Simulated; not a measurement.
# Single-point calculation of K3NaS2

- system: K3NaS2 (P-6m2, 6 atoms in the cell)
- method: DFT LDA, scalar-relativistic, plane waves, PAW, no spin polarisation

The structure derives from a Materials Project entry. Figures and captions count atoms from 1; the log counts them from 0 in places.

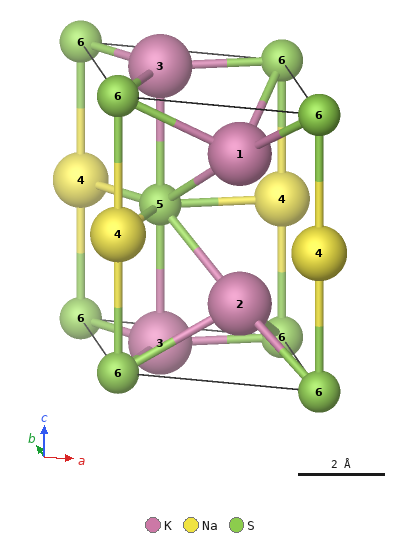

*The structure (ball-and-stick view of the cell of the calculation, seen slightly off an axis; atoms are numbered from 1 in the order of the input).*

### Input
```yaml
crystal:
  lattice:
    - [4.9962162131, 0.0, 0.0]
    - [-2.4981081066, 4.3268501633, 0.0]
    - [0.0, 0.0, 6.6809403202]
  atoms:
    - { symbol: K, position: [0.6666666667, 0.3333333333, 0.770842526] }
    - { symbol: K, position: [0.6666666667, 0.3333333333, 0.229157474] }
    - { symbol: K, position: [0.3333333333, 0.6666666667, 0.0] }
    - { symbol: Na, position: [0.0, 0.0, 0.5] }
    - { symbol: S, position: [0.3333333333, 0.6666666667, 0.5] }
    - { symbol: S, position: [0.0, 0.0, 0.0] }
basis:
  ecutwfc: 520.0
kpoints:
  mp_grid: { grid: [6, 6, 4] }
hamiltonian:
  xc: lda
scf:
  occupations: { method: gaussian, width: 0.05 }
output:
  forces: true
  stress: true
  eigenvalues: true
```

Machine: 1 thread of Intel Xeon (Granite Rapids), 64 GiB of memory available, shared host.

Command:
```bash
dft run input.yaml --threads 1 --pin off --max-ram 2048MiB --backend cpu --events-out ev --progress --plain --runs-dir out
```

### What the program printed
```
Engine: dft, x86_64-unknown-linux-gnu
Pseudopotentials: kind: paw
Pseudopotential: K, paw, valence charge 9, recommended cutoff 420 eV (normal), K.paw
Pseudopotential: Na, paw, valence charge 9, recommended cutoff 420 eV (normal), Na.paw
Pseudopotential: S, paw, valence charge 6, recommended cutoff 420 eV (normal), S.paw
Functional definition: SPW92
  exchange = slater_x
  correlation = pw_c
Crystal: 6 atoms, lattice volume = 144.428 Å³
Basis set: ecut = 520 eV, 3949 PW (Γ)
Bands: 30, of which v1, the nominal top of the filled ones, is band 24 counted from 1 (23 counted from 0)
Symmetry: 12 space group operations
Space group: P-6m2 (ITA 187), of the structure as read, at distance tolerance 5.2e-5 Å
k-points: 21 of 144 (time reversal used)
Non-local potential: K, projectors of the file, l = 0: 3, l = 1: 2, l = 2: 2
Non-local potential: Na, projectors of the file, l = 0: 3, l = 1: 2, l = 2: 1
Non-local potential: S, projectors of the file, l = 0: 2, l = 1: 2, l = 2: 2
PAW form: soft (Blöchl's): semilocal exchange-correlation on the pseudo side does not see the compensation charge
PAW frozen core: K, regenerated for the run's functional, and the local potential with it (the file was generated under x = pbe(κ = 0.804, μ = 0.2195149727645171), c = pbe(β = 0.06672455060314922))
PAW frozen core: Na, regenerated for the run's functional, and the local potential with it (the file was generated under x = pbe(κ = 0.804, μ = 0.2195149727645171), c = pbe(β = 0.06672455060314922))
PAW frozen core: S, regenerated for the run's functional, and the local potential with it (the file was generated under x = pbe(κ = 0.804, μ = 0.2195149727645171), c = pbe(β = 0.06672455060314922))
PAW one-centre angular grid: K, 110 points (default); XC on 64 Gauss nodes
PAW one-centre angular grid: Na, 110 points (default); XC on 64 Gauss nodes
PAW one-centre angular grid: S, 110 points (default); XC on 64 Gauss nodes
Initial density: superposition of atomic densities (neutral atoms: chi_scale 0, normalization atom), corrected by the library's trained network
Initial wavefunctions: pseudopotential atomic-orbital guess
Functional: x = slater, c = lda
SCF iter   1: F=—  HF=-7700.785347 eV  |F-HF|=—  |Δ(HF+E_count)|=         —  Δρ=7.08e-3  dr2=7.36e-2  ethr=1.77e-3  ⟨swp⟩=8.0  Hψ=3173  notcnv=0
preconditioner: auto → Resta (q_TF=auto, 2.271 Å⁻¹)  ε∞=2.8  [insulator: Δε(μ)=2.010 eV  Ē_g=13.358 eV  σ=0.050 eV  W_gap=1.00  n_scr=22 (ndim 8)  ℏωp=18.0 eV  f_vac=0.000  D(μ)=0.00/eV (n_scr^D=0)  ε∞_Penn≈2.8]
SCF iter   2: F=—  HF=-7700.763027 eV  |F-HF|=—  |Δ(HF+E_count)|=   2.23e-2  Δρ=3.23e-3  dr2=1.12e-2  ethr=1.53e-4  ⟨swp⟩=2.1  Hψ=1266  notcnv=0  defer=8
SCF iter   3: F=—  HF=-7700.759787 eV  |F-HF|=—  |Δ(HF+E_count)|=   3.24e-3  Δρ=8.35e-4  dr2=8.60e-4  ethr=2.33e-5  ⟨swp⟩=2.0  Hψ=1021  notcnv=0  defer=2
automatic band count: iteration 3 solves 29 bands in place of 30: the levels show a gap, and the empty bands left out lie too high to hold charge; the band table lists the bands solved (type scf.n_extra_bands for more)
SCF iter   4: F=—  HF=-7700.759639 eV  |F-HF|=—  |Δ(HF+E_count)|=   1.48e-4  Δρ=1.20e-4  dr2=1.95e-5  ethr=1.79e-6  ⟨swp⟩=2.0  Hψ=706  notcnv=0  defer=2
SCF iter   5: F=—  HF=-7700.759596 eV  |F-HF|=—  |Δ(HF+E_count)|=   4.23e-5  Δρ=4.25e-5  dr2=2.31e-6  ethr=4.07e-8  ⟨swp⟩=2.0  Hψ=766  notcnv=0  defer=2
SCF iter   6: F=—  HF=-7700.759596 eV  |F-HF|=—  |Δ(HF+E_count)|=   6.73e-9  Δρ=9.28e-6  dr2=1.62e-7  ethr=4.82e-9  ⟨swp⟩=2.1  Hψ=809  notcnv=0  defer=2
SCF iter   7: F=-7700.759596 eV  HF=-7700.759596 eV  |F-HF|=2.35e-9  |Δ(HF+E_count)|=   2.02e-8  Δρ=2.18e-6  dr2=6.02e-9  ethr=2.08e-10  ⟨swp⟩=6.9  Hψ=2328  notcnv=0
SCF 1 converged in 7 iterations: F = -7700.759596 eV  dr2 = 6.02e-9
  greatest PAW one-centre occupation: 0.999 electrons in one spin orbital (limit 2), on the Na atom at site 3 (counted from 0), in its partial waves of l = 0
SCF converged after 7 iterations
Free energy (F): -7700.759596 eV
Harris-Foulkes:  -7700.759596 eV  (|F-HF|=2.35e-9)
Internal energy: -7700.759596 eV  (E = F + TS)
E sigma→0 (E₀):  -7700.759596 eV
Fermi energy:    5.851689 eV
--- Per-component energies (eV) ---
  E_band       = -480.752515
  E_kinetic    = 1100.307042
  E_local      = -3023.864339  (includes V_loc(G=0)·N_el)
  E_nonlocal   = 221.938996
  E_hartree    = 1041.936087
  E_xc         = -632.698916
  E_vxc        = -719.803724  (∫ρ·V_xc dr)
  E_paw        = -3610.529232  (= ΣΔE_a)
  E_vpaw       = -143.202912  (= ΣTr[D̂ρ^β])
  E_aug_tail   = -0.000007  (compensation charges beyond the density's cutoff)
  E_ewald      = -2799.069012
  E_core_change = 1.219785  (= ΣΔE_core)
  E_smearing   = -0.000000  (= −TS)
  E_closure    = 0.000000  (closes the sum)
  Σ components = -7700.759596   (vs F -7700.759596, Δ=0.00e0)
--- Forces (eV/Å), atoms counted from 1 ---
  atom   1  K      0.00000000    -0.00000000    -0.56681381
  atom   2  K      0.00000000    -0.00000000     0.56681381
  atom   3  K      0.00000000     0.00000000     0.00000000
  atom   4  Na    -0.00000000    -0.00000000     0.00000000
  atom   5  S      0.00000000     0.00000000     0.00000000
  atom   6  S      0.00000000    -0.00000000     0.00000000
  max |Σ_I F_I| component: 5.32e-17 eV/Å
--- Stress (GPa, compression-positive) ---
       -0.467893       0.000000       0.000000
       -0.000000      -0.467893       0.000000
        0.000000       0.000000       0.335942
  P = ⅓ Tr σ = -0.1999 GPa (-1.999 kbar)
--- Band table (eV; the first three rows and the last of 21) ---
  k-point 0: bands = ["-45.8821", "-25.0610", "-24.9189", "-24.2325", "-18.3968", "-18.3923", "-18.3923", "-9.3367", "-8.8350", "-8.8350", "-8.5857", "-8.5857", "-8.3980", "-7.9938", "-7.9938", "-7.9686", "-5.7006", "-5.3264", "3.0889", "3.5081", "3.5081", "4.1959", "4.1959", "4.7917", "6.9117", "8.9699", "9.3038", "9.3038", "9.3677"]
  k-point 1: bands = ["-45.8821", "-25.0527", "-24.9278", "-24.2323", "-18.3968", "-18.3923", "-18.3923", "-9.2495", "-8.8239", "-8.8239", "-8.5994", "-8.5994", "-8.4956", "-7.9974", "-7.9919", "-7.9919", "-5.6247", "-5.3566", "3.1906", "3.5781", "3.5781", "4.0884", "4.0884", "4.2721", "7.4851", "9.3411", "9.3411", "9.4534", "9.7304"]
  k-point 2: bands = ["-45.8821", "-25.0431", "-24.9380", "-24.2321", "-18.3968", "-18.3923", "-18.3923", "-9.1286", "-8.8112", "-8.8112", "-8.6299", "-8.6145", "-8.6145", "-8.0218", "-7.9899", "-7.9899", "-5.5134", "-5.4233", "3.5668", "3.5787", "3.6961", "3.6961", "3.9344", "3.9344", "8.2068", "9.1901", "9.4841", "9.4841", "10.1183"]
  k-point 20: bands = ["-45.8820", "-25.0246", "-24.9362", "-24.2485", "-18.3971", "-18.3946", "-18.3931", "-9.1982", "-9.0912", "-8.8007", "-8.7265", "-8.6487", "-8.5898", "-8.0254", "-7.9562", "-7.8570", "-5.3505", "-5.1173", "2.9484", "3.3665", "3.4458", "3.9554", "4.0151", "4.2603", "9.4454", "9.6125", "9.8922", "10.2375", "10.2858"]
```

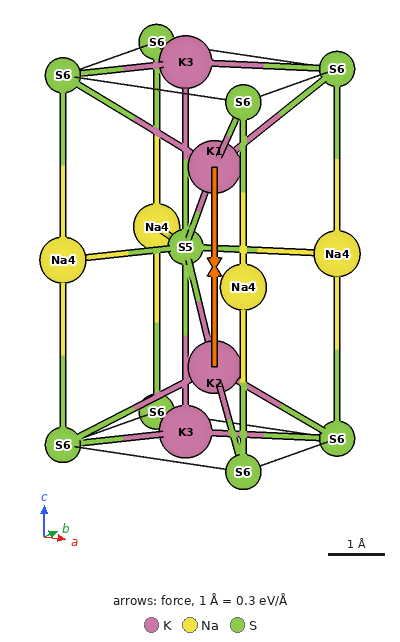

*Forces on the atoms as orange arrows (ball-and-stick view of the cell of the calculation, seen slightly off an axis; atoms are numbered from 1 in the order of the input).*

The largest act on K1, K2 (0.57 eV/Å). The geometry is not a stationary point of this energy.

### Key numbers

- outcome: converged
- space group (tolerance 0.01 Å): P-6m2 (187)
- electrons treated: 48
- free energy: −7700.7596 eV
- Fermi energy: 5.852 eV
- gap on the k-point mesh: 2.12 eV
- pressure: −0.20 GPa
- largest force (length of the vector): 0.567 eV/Å
- wall time: 4.1 s
- peak memory: 0.45 GiB
